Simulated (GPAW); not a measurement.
## Collinear magnetic orders of ZnCr2S4 (Kalininite) with GPAW

Wanted: the moments of ZnCr2S4 (Kalininite) and the energy of each order that was tried.

Program: GPAW 26.7.0. Level of theory: PBE with U = 3.5 eV on Cr d; plane waves with GPAW's PAW setups, scalar-relativistic. Results are calculated unless marked as measured.

## Step 1: Set-up

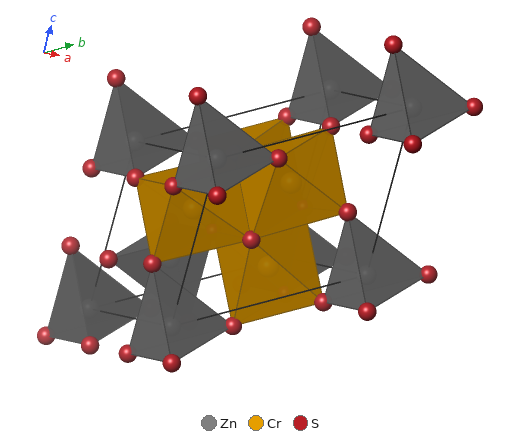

The starting structure, seen slightly off an axis (zinc grey, chromium orange, sulfur red). Some periodic images of atoms are drawn too.

Coordinates:

```cif
data_structure
_symmetry_space_group_name_H-M 'Fd-3m:1'
_symmetry_Int_Tables_number 227
_cell_length_a 9.9860
_cell_length_b 9.9860
_cell_length_c 9.9860
_cell_angle_alpha 90.000
_cell_angle_beta 90.000
_cell_angle_gamma 90.000
_cell_volume 995.81
loop_
_atom_site_label
_atom_site_type_symbol
_atom_site_symmetry_multiplicity
_atom_site_Wyckoff_symbol
_atom_site_fract_x
_atom_site_fract_y
_atom_site_fract_z
_atom_site_occupancy
Zn1 Zn 8 b 0.00000 0.00000 0.50000 1
Cr1 Cr 16 c 0.12500 0.12500 0.12500 1
S1 S 32 e 0.38420 0.88420 0.38420 1
```

## Step 2: Order 1, typed as ferro ++++

Parallel moments need no larger cell; this start tests for a ferromagnetic state only. A Hubbard U of customary size acts on the open shell; it was not fitted to this crystal.

order1.py

```python
import json
import numpy as np
from ase import Atoms
from ase.parallel import paropen, parprint
from gpaw import GPAW

atoms = Atoms(['Zn', 'Zn', 'Cr', 'Cr', 'Cr', 'Cr', 'S', 'S', 'S', 'S', 'S', 'S', 'S', 'S'],
    cell=[[0.0, 4.993, 4.993],
         [4.993, 0.0, 4.993],
         [4.993, 4.993, 0.0]],
    scaled_positions=[[0.0, 0.0, 0.0],
         [0.25, 0.25, 0.25],
         [0.625, 0.625, 0.625],
         [0.125, 0.625, 0.625],
         [0.625, 0.625, 0.125],
         [0.625, 0.125, 0.625],
         [0.3842, 0.3842, 0.3842],
         [0.4026, 0.8658, 0.8658],
         [0.3842, 0.3842, 0.8474],
         [0.8658, 0.4026, 0.8658],
         [0.8474, 0.3842, 0.3842],
         [0.8658, 0.8658, 0.8658],
         [0.3842, 0.8474, 0.3842],
         [0.8658, 0.8658, 0.4026]],
    pbc=True,
    magmoms=[0.0, 0.0, 3.0, 3.0, 3.0, 3.0, 0.0, 0.0, 0.0, 0.0, 0.0, 0.0, 0.0, 0.0])
atoms.calc = GPAW(mode={'name': 'pw', 'ecut': 550},
    xc='PBE',
    kpts={'size': (4, 4, 4), 'gamma': True},
    occupations={'name': 'fermi-dirac', 'width': 0.1},
    convergence={'density': 1e-05, 'energy': 1e-05},
    maxiter=200,
    setups={'Cr': ':d,3.5'},
    txt='order1.txt')
e = atoms.get_potential_energy(force_consistent=True)
res = {'free_energy': e, 'energy_sigma0': atoms.get_potential_energy(), 'fermi_energy': atoms.calc.get_fermi_level()}
res['moments'] = atoms.get_magnetic_moments().tolist()
res['total'] = atoms.get_magnetic_moment()
parprint('site moments (muB):', np.round(res['moments'], 3))
parprint(f"total moment: {res['total']:.3f} muB")
parprint(f'free energy: {e:.6f} eV')
atoms.calc.write('order1.gpw')
with paropen('results.json', 'w') as f:
    json.dump(res, f)
```

Run with:

```
OMP_NUM_THREADS=1 mpirun -n 2 gpaw python order1.py > order1.log
```

The program printed:

```text
site moments (muB): [ 0.01   0.01   3.029  3.029  3.029  3.029 -0.103 -0.103 -0.103 -0.103
 -0.103 -0.103 -0.103 -0.103]
total moment: 12.000 muB
free energy: -78.942431 eV

--- order1.txt ---
Input parameters:
  mode=PW(ecut=550),
  convergence={'density': 1e-05, 'energy': 1e-05},
  kpts=MonkhorstPack(size=(4, 4, 4), gamma=True),
  maxiter=200,
  occupations=Occupations(name='fermi-dirac', width=0.1),
  setups={'Cr': ':d,3.5'},
  xc=XC(name='PBE')

Diagonalizing LCAO Hamiltonian
Converting LCAO to pw mode

                                  S
                           S

                            S
                          Cr    S
                    S
                   Cr    S
                          S
                    Cr
                   S     Cr

               Zn

       Zn

Atoms  # Å, Bohr magnetons
|    | symbol |        x |        y |        z |    initial magnetic moments |
|----|--------|----------|----------|----------|-----------------------------|
|  0 |     Zn | 0.000000 | 0.000000 | 0.000000 | ( 0.0000,  0.0000,  0.0000) |
|  1 |     Zn | 2.496500 | 2.496500 | 2.496500 | ( 0.0000,  0.0000,  0.0000) |
|  2 |     Cr | 6.241250 | 6.241250 | 6.241250 | ( 0.0000,  0.0000,  3.0000) |
|  3 |     Cr | 6.241250 | 3.744750 | 3.744750 | ( 0.0000,  0.0000,  3.0000) |
|  4 |     Cr | 3.744750 | 3.744750 | 6.241250 | ( 0.0000,  0.0000,  3.0000) |
|  5 |     Cr | 3.744750 | 6.241250 | 3.744750 | ( 0.0000,  0.0000,  3.0000) |
|  6 |      S | 3.836621 | 3.836621 | 3.836621 | ( 0.0000,  0.0000,  0.0000) |
|  7 |      S | 8.645879 | 6.333121 | 6.333121 | ( 0.0000,  0.0000,  0.0000) |
|  8 |      S | 6.149379 | 6.149379 | 3.836621 | ( 0.0000,  0.0000,  0.0000) |
|  9 |      S | 6.333121 | 8.645879 | 6.333121 | ( 0.0000,  0.0000,  0.0000) |
| 10 |      S | 3.836621 | 6.149379 | 6.149379 | ( 0.0000,  0.0000,  0.0000) |
| 11 |      S | 8.645879 | 8.645879 | 8.645879 | ( 0.0000,  0.0000,  0.0000) |
| 12 |      S | 6.149379 | 3.836621 | 6.149379 | ( 0.0000,  0.0000,  0.0000) |
| 13 |      S | 6.333121 | 6.333121 | 8.645879 | ( 0.0000,  0.0000,  0.0000) |

Unit cell  # Å
| periodic |        x |        y |        z |  lengths |    angles |
|----------|----------|----------|----------|----------|-----------|
|      yes | 0.000000 | 4.993000 | 4.993000 | 7.061168 | 60.000000 |
|      yes | 4.993000 | 0.000000 | 4.993000 | 7.061168 | 60.000000 |
|      yes | 4.993000 | 4.993000 | 0.000000 | 7.061168 | 60.000000 |

Number of symmetries: 24

BZ-sampling:
  Number of BZ points: 64
  Number of IBZ points: 8

  Monkhorst-Pack size: [4, 4, 4]
  Monkhorst-Pack shift: [0.125, 0.125, 0.125]

K-points  # in reciprocal-cell coordinates
|   |                                coordinates |     weight |
|---|--------------------------------------------|------------|
| 0 | (  0.00000000,   0.00000000,   0.00000000) | 0.01562500 |
| 1 | (  0.25000000,   0.25000000,   0.00000000) | 0.09375000 |
| 2 | (  0.25000000,   0.25000000,   0.25000000) | 0.12500000 |
| 3 | (  0.50000000,   0.25000000,  -0.25000000) | 0.09375000 |
| 4 | (  0.50000000,   0.25000000,   0.25000000) | 0.18750000 |
| 5 | (  0.50000000,   0.50000000,   0.00000000) | 0.04687500 |
| 6 | (  0.50000000,   0.50000000,   0.25000000) | 0.37500000 |
| 7 | (  0.50000000,   0.50000000,   0.50000000) | 0.06250000 |

Plane wave coefficients: 7391
Cutoff: 550.0 eV

Spin-components: 2 (collinear spins)
Bands:           69
Projectors:      76
Spin-degeneracy: 1
Datatype:        complex128

Parallelization:
  kpt:    2
  domain: 1
  band:   1

Density:
  Valence electrons: 96.0
  Components: 2
  Grid points: [40 40 40]
  Charge: 0.0  # |e|

Potential:
  Grid points: [40 40 40]

species:
  Zn:
    name:    Zinc
    Z:       30.0
    valence: 12
    core:    18
    charge:  0.0  # [|e|]
    compensation charges:
      type: gauss
      rc: 0.37  # [Å]
      lmax: 2
    cutoffs:
      filter: 2.14  # [Å]
      core: 2.28  # [Å]
    projectors
    | kind |    occ | energy [eV] | rcut [Å] |
    |------|--------|-------------|----------|
    |   4s |  2.000 |      -5.977 |    1.286 |
    |   4p |  0.000 |      -1.117 |    1.270 |
    |   3d | 10.000 |     -10.142 |    1.180 |
    |    s |        |      21.234 |    1.286 |
    |    p |        |      26.095 |    1.270 |
    |    d |        |      17.070 |    1.180 |

    Using partial waves for Zn as LCAO basis

  Cr:
    name:    Chromium
    Z:       24.0
    valence: 6
    core:    18
    charge:  0.0  # [|e|]
    Hubbard: {U: 3.5,  # eV
              l: 2,
              scale: True}
    compensation charges:
      type: gauss
      rc: 0.35  # [Å]
      lmax: 2
    cutoffs:
      filter: 2.14  # [Å]
      core: 3.04  # [Å]
    projectors
    | kind |    occ | energy [eV] | rcut [Å] |
    |------|--------|-------------|----------|
    |   4s |  1.000 |      -4.007 |    1.164 |
    |   4p |  0.000 |      -0.989 |    1.217 |
    |   3d |  5.000 |      -2.913 |    1.111 |
    |    s |        |      23.205 |    1.164 |
    |    p |        |      26.223 |    1.217 |
    |    d |        |      24.299 |    1.111 |

    Using partial waves for Cr as LCAO basis

  S:
    name:    Sulfur
    Z:       16.0
    valence: 6
    core:    10
    charge:  0.0  # [|e|]
    compensation charges:
      type: gauss
      rc: 0.24  # [Å]
      lmax: 2
    cutoffs:
      filter: 1.77  # [Å]
      core: 1.66  # [Å]
    projectors
    | kind |    occ | energy [eV] | rcut [Å] |
    |------|--------|-------------|----------|
    |   3s |  2.000 |     -17.254 |    0.974 |
    |   3p |  4.000 |      -7.008 |    0.979 |
    |    s |        |       9.957 |    0.974 |
    |    p |        |      20.203 |    0.979 |
    |    d |        |       0.000 |    0.900 |

    Using partial waves for S as LCAO basis

Reference energy: -298913.122285  # eV

eigensolver:
  PPCG
  Converge bands: occupied
  niter=2

density mixing:
  MSR1-Mixer
  Pratt-step length: 0.05
  Maximum mixing coefficient: 0.75
  Old densities: 10
  SVD Regularization: 0.005
  Good broyden scale: 1.0
  Trust region scale: 1.0
  Backstep threshold: 4.0
  History deletion threshold: 6.0
  Fourier metric: weight=20.0, sigma=0.015

occupation numbers:
  Fermi-Dirac:
    width: 0.1000  # eV

poisson solver:
  ecut: 4400.0  # eV

xc functional:
  name: PBE with 2 nearest neighbor stencil

convergence criteria:
- Maximum integral of absolute [dens]ity change: 1e-05 electrons / valence electron
- Maximum [total energy] change in last 3 cyles: 1e-05 eV / valence electron
- Maximum integral of absolute [eigenst]ate change: 4e-08 eV^2 / valence electron
maximum number of iterations: 200

SCF iterations
|iter     |      energy | eigst |  dens |  magmom |
|---------|-------------|-------|-------|---------|
|iter:   1|  -76.106051 | +0.68 |       | +11.9342|
|iter:   2|  -75.165952 | -0.23 | -0.77 | +11.9432|
|iter:   3|  -76.353796 | -0.45 | -0.82 | +11.9207|
|iter:   4|  -78.278850 | -0.54 | -1.10 | +11.9588|
|iter:   5|  -78.886268 | -1.41 | -1.45 | +11.9852|
|iter:   6|  -78.927066 | -2.31 | -2.15 | +11.9972|
|iter:   7|  -78.934020 | -2.89 | -2.49 | +11.9999|
|iter:   8|  -78.939657 | -2.99 | -2.56 | +12.0017|
|iter:   9|  -78.941016 | -3.34 | -2.87 | +12.0004|
|iter:  10|  -78.941967 | -3.43 | -3.00 | +11.9998|
|iter:  11|  -78.942022 | -4.04 | -3.65 | +11.9996|
|iter:  12|  -78.942039c| -4.43 | -4.15 | +11.9998|
|iter:  13|  -78.942045c| -4.79 | -4.34 | +11.9998|
|iter:  14|  -78.942048c| -5.02 | -4.80 | +11.9998|
|iter:  15|  -78.942050c| -5.32 | -5.23c| +11.9998|
|iter:  16|  -78.942050c| -5.53 | -5.54c| +11.9998|
|iter:  17|  -78.942051c| -5.80 | -5.63c| +11.9998|
|iter:  18|  -78.942051c| -6.01 | -5.74c| +11.9998|
|iter:  19|  -78.942051c| -6.24 | -6.13c| +11.9998|
|iter:  20|  -78.942051c| -6.48 | -6.17c| +11.9998|
|iter:  21|  -78.942051c| -6.70 | -6.14c| +11.9998|
|iter:  22|  -78.942051c| -6.87 | -6.41c| +11.9998|
|iter:  23|  -78.942051c| -7.01 | -6.38c| +11.9998|
|iter:  24|  -78.942051c| -7.21 | -6.77c| +11.9998|
|iter:  25|  -78.942051c| -7.33 | -7.06c| +11.9998|
|iter:  26|  -78.942051c| -7.53c| -7.15c| +11.9998|

Converged in 26 steps
Energy contributions relative to reference atoms: (reference = -298913.122285)

Energy contributions:
  Kinetic:          62.649005
  Coulomb:         -71.141848
  Zero:              0.874514
  External:          0.000000
  Xc:              -71.323342
  Entropy:          -0.000761
  Spinorbit:         0.000000
  ----------------------------
  Free energy:     -78.942431
  Extrapolated:    -78.942051

dipole moment: (-4.543526, -4.543526, -4.543526)  # |e|*Ang

Total magnetic moment: (0.000000, 0.000000, 11.999795)

Local magnetic moments
|        x |        y |         z |
|----------|----------|-----------|
| 0.000000 | 0.000000 |  0.010172 |  # Zn   0
| 0.000000 | 0.000000 |  0.010172 |  # Zn   1
| 0.000000 | 0.000000 |  3.028508 |  # Cr   2
| 0.000000 | 0.000000 |  3.028508 |  # Cr   3
| 0.000000 | 0.000000 |  3.028508 |  # Cr   4
| 0.000000 | 0.000000 |  3.028508 |  # Cr   5
| 0.000000 | 0.000000 | -0.102626 |  # S    6
| 0.000000 | 0.000000 | -0.102626 |  # S    7
| 0.000000 | 0.000000 | -0.102626 |  # S    8
| 0.000000 | 0.000000 | -0.102626 |  # S    9
| 0.000000 | 0.000000 | -0.102626 |  # S   10
| 0.000000 | 0.000000 | -0.102626 |  # S   11
| 0.000000 | 0.000000 | -0.102626 |  # S   12
| 0.000000 | 0.000000 | -0.102626 |  # S   13

Fermi level: 6.299
Eigenvalues  # (at kpt = [0.000, 0.000, 0.000])
| band index |      eig [eV] | occ [0-1] |      eig [eV] | occ [0-1] |
|------------|---------------|-----------|---------------|-----------|
|          0 |        -8.073 |     1.000 |        -8.111 |     1.000 |
|        ... |               |           |               |           |
|         40 |         3.203 |     1.000 |         5.571 |     0.999 |
|         41 |         3.203 |     1.000 |         5.571 |     0.999 |
|         42 |         3.352 |     1.000 |         6.754 |     0.010 |
|         43 |         3.352 |     1.000 |         7.823 |     0.000 |
|         44 |         3.352 |     1.000 |         7.823 |     0.000 |
|         45 |         3.707 |     1.000 |         8.761 |     0.000 |
|         46 |         3.707 |     1.000 |         8.910 |     0.000 |
|         47 |         3.707 |     1.000 |         8.910 |     0.000 |
|         48 |         4.135 |     1.000 |         8.910 |     0.000 |
|         49 |         4.135 |     1.000 |         9.829 |     0.000 |
|         50 |         4.135 |     1.000 |         9.829 |     0.000 |
|         51 |         5.702 |     0.997 |         9.829 |     0.000 |
|         52 |         5.702 |     0.997 |         9.848 |     0.000 |
|         53 |         5.702 |     0.997 |         9.848 |     0.000 |
|         54 |         8.330 |     0.000 |         9.848 |     0.000 |
|         55 |         8.330 |     0.000 |        10.248 |     0.000 |
|        ... |               |           |               |           |
|         68 |        11.281 |     0.000 |        11.458 |     0.000 |

Gap: 1.052 eV
Transition (v -> c):
  (s=0, k=0, n=53, [0.00, 0.00, 0.00]) -> (s=1, k=0, n=42, [0.00, 0.00, 0.00])
No difference between direct/indirect transitions
```

The job ended after 8.5 min (2 MPI ranks of Arm Neoverse N1, shared host; peak memory 0.87 GiB).

Spin moment in the augmentation sphere by atom:

```csv
atom,spin moment in the augmentation sphere (μB)
Zn1,0.01
Zn2,0.01
Cr3,3.03
Cr4,3.03
Cr5,3.03
Cr6,3.03
S7,-0.10
S8,-0.10
S9,-0.10
S10,-0.10
S11,-0.10
S12,-0.10
S13,-0.10
S14,-0.10
```

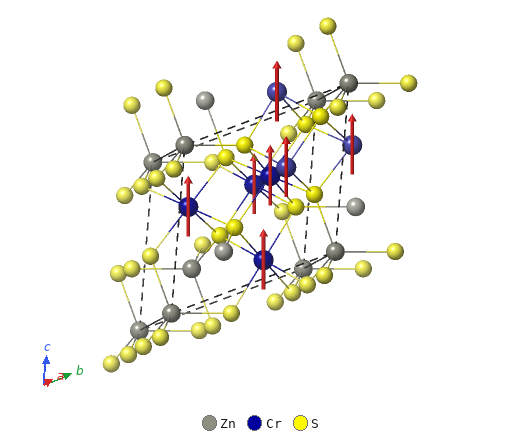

Spin moment in the augmentation sphere as arrows, the longest 3.03 μB. Up and down stand for the sign. Arrows give size and sign along the axis of quantisation, drawn up and down the page. Some periodic images of atoms are drawn too.

Numbers from this step:

* magnetization: 12.00 μB
* final state: ferromagnetic

After 26 cycles the largest moment stands at 3.03 μB.

## Step 3: Start 2: antiferro ++--

An opposed order shows whether the pairs that it reverses prefer unlike signs.

order2.py is the script of step 2 with these lines changed:

```diff
@@ -25,3 +25,3 @@
     pbc=True,
-    magmoms=[0.0, 0.0, 3.0, 3.0, 3.0, 3.0, 0.0, 0.0, 0.0, 0.0, 0.0, 0.0, 0.0, 0.0])
+    magmoms=[0.0, 0.0, 3.0, 3.0, -3.0, -3.0, 0.0, 0.0, 0.0, 0.0, 0.0, 0.0, 0.0, 0.0])
 atoms.calc = GPAW(mode={'name': 'pw', 'ecut': 550},
@@ -33,3 +33,3 @@
     setups={'Cr': ':d,3.5'},
-    txt='order1.txt')
+    txt='order2.txt')
 e = atoms.get_potential_energy(force_consistent=True)
@@ -41,3 +41,3 @@
 parprint(f'free energy: {e:.6f} eV')
-atoms.calc.write('order1.gpw')
+atoms.calc.write('order2.gpw')
 with paropen('results.json', 'w') as f:
```

Run with:

```
OMP_NUM_THREADS=1 mpirun -n 2 gpaw python order2.py > order2.log
```

The program printed:

```text
Input parameters:
  mode=PW(ecut=550),
  convergence={'density': 1e-05, 'energy': 1e-05},
  kpts=MonkhorstPack(size=(4, 4, 4), gamma=True),
  maxiter=200,
  occupations=Occupations(name='fermi-dirac', width=0.1),
  setups={'Cr': ':d,3.5'},
  xc=XC(name='PBE')

Diagonalizing LCAO Hamiltonian
Converting LCAO to pw mode

                                  S
                           S

                            S
                          Cr    S
                    S
                   Cr    S
                          S
                    Cr
                   S     Cr

               Zn

       Zn

Atoms  # Å, Bohr magnetons
|    | symbol |        x |        y |        z |    initial magnetic moments |
|----|--------|----------|----------|----------|-----------------------------|
|  0 |     Zn | 0.000000 | 0.000000 | 0.000000 | ( 0.0000,  0.0000,  0.0000) |
|  1 |     Zn | 2.496500 | 2.496500 | 2.496500 | ( 0.0000,  0.0000,  0.0000) |
|  2 |     Cr | 6.241250 | 6.241250 | 6.241250 | ( 0.0000,  0.0000,  3.0000) |
|  3 |     Cr | 6.241250 | 3.744750 | 3.744750 | ( 0.0000,  0.0000,  3.0000) |
|  4 |     Cr | 3.744750 | 3.744750 | 6.241250 | ( 0.0000,  0.0000, -3.0000) |
|  5 |     Cr | 3.744750 | 6.241250 | 3.744750 | ( 0.0000,  0.0000, -3.0000) |
|  6 |      S | 3.836621 | 3.836621 | 3.836621 | ( 0.0000,  0.0000,  0.0000) |
|  7 |      S | 8.645879 | 6.333121 | 6.333121 | ( 0.0000,  0.0000,  0.0000) |
|  8 |      S | 6.149379 | 6.149379 | 3.836621 | ( 0.0000,  0.0000,  0.0000) |
|  9 |      S | 6.333121 | 8.645879 | 6.333121 | ( 0.0000,  0.0000,  0.0000) |
| 10 |      S | 3.836621 | 6.149379 | 6.149379 | ( 0.0000,  0.0000,  0.0000) |
| 11 |      S | 8.645879 | 8.645879 | 8.645879 | ( 0.0000,  0.0000,  0.0000) |
| 12 |      S | 6.149379 | 3.836621 | 6.149379 | ( 0.0000,  0.0000,  0.0000) |
| 13 |      S | 6.333121 | 6.333121 | 8.645879 | ( 0.0000,  0.0000,  0.0000) |

Number of symmetries: 4

BZ-sampling:
  Number of BZ points: 64
  Number of IBZ points: 18

  Monkhorst-Pack size: [4, 4, 4]
  Monkhorst-Pack shift: [0.125, 0.125, 0.125]

Plane wave coefficients: 7391
Cutoff: 550.0 eV

Spin-components: 2 (collinear spins)
Bands:           62
Projectors:      76
Spin-degeneracy: 1
Datatype:        complex128

Parallelization:
  kpt:    2
  domain: 1
  band:   1

Density:
  Valence electrons: 96.0
  Components: 2
  Grid points: [40 40 40]
  Charge: 0.0  # |e|

Potential:
  Grid points: [40 40 40]

[... setups left out ...]
Reference energy: -298913.122285  # eV

convergence criteria:
- Maximum integral of absolute [dens]ity change: 1e-05 electrons / valence electron
- Maximum [total energy] change in last 3 cyles: 1e-05 eV / valence electron
- Maximum integral of absolute [eigenst]ate change: 4e-08 eV^2 / valence electron
maximum number of iterations: 200

SCF iterations
|iter     |      energy | eigst |  dens |  magmom |
|---------|-------------|-------|-------|---------|
|iter:   1|  -75.917282 | +0.70 |       |  +0.0000|
|iter:   2|  -74.969984 | -0.18 | -0.80 |  -0.0000|
|iter:   3|  -76.176393 | -0.40 | -0.86 |  +0.0000|
|iter:   4|  -78.234604 | -0.52 | -1.13 |  +0.0000|
|iter:   5|  -78.726494 | -1.37 | -1.56 |  +0.0000|
|iter:   6|  -78.778113 | -2.04 | -2.17 |  +0.0000|
|iter:   7|  -78.785478 | -2.51 | -2.45 |  -0.0000|
|iter:   8|  -78.790492 | -3.01 | -2.68 |  +0.0000|
|iter:   9|  -78.792720 | -3.20 | -2.81 |  -0.0000|
|iter:  10|  -78.793007 | -3.64 | -3.27 |  +0.0000|
|iter:  11|  -78.793077c| -4.12 | -3.77 |  -0.0000|
|iter:  12|  -78.793094c| -4.39 | -3.88 |  +0.0000|
|iter:  13|  -78.793105c| -4.78 | -4.21 |  +0.0000|
|iter:  14|  -78.793109c| -5.05 | -4.53 |  -0.0000|
|iter:  15|  -78.793111c| -5.34 | -4.88 |  -0.0000|
|iter:  16|  -78.793112c| -5.56 | -5.32c|  -0.0000|
|iter:  17|  -78.793112c| -5.89 | -5.34c|  -0.0000|
|iter:  18|  -78.793112c| -6.12 | -5.60c|  -0.0000|
|iter:  19|  -78.793113c| -6.35 | -5.86c|  -0.0000|
|iter:  20|  -78.793113c| -6.62 | -6.03c|  +0.0000|
```

Elapsed: 14 min, on 2 MPI ranks; peak memory 1 GiB.

The run was cut off at its time limit.

It was cut off while still iterating. More time helps where the residual falls; where it has stalled, the mixing must change.

[end of part 1 of 2]

[Logs and program files are shortened in this print: banners, set-up blocks, solver, clock and traceback lines can be left out without a mark of their own.]

[Logs are printed without paths, hosts, clocks, repeated set-up lines and the standing remarks that a program may print on its own settings, such as how far it seeks lower states.]

[Hosts, paths, dates, database ids (printed as entryN), source tags and the programs' standing remarks are cut or masked in the printed files.]

[Where a cell is said to come from a database of computed structures, the database is the Materials Project.]
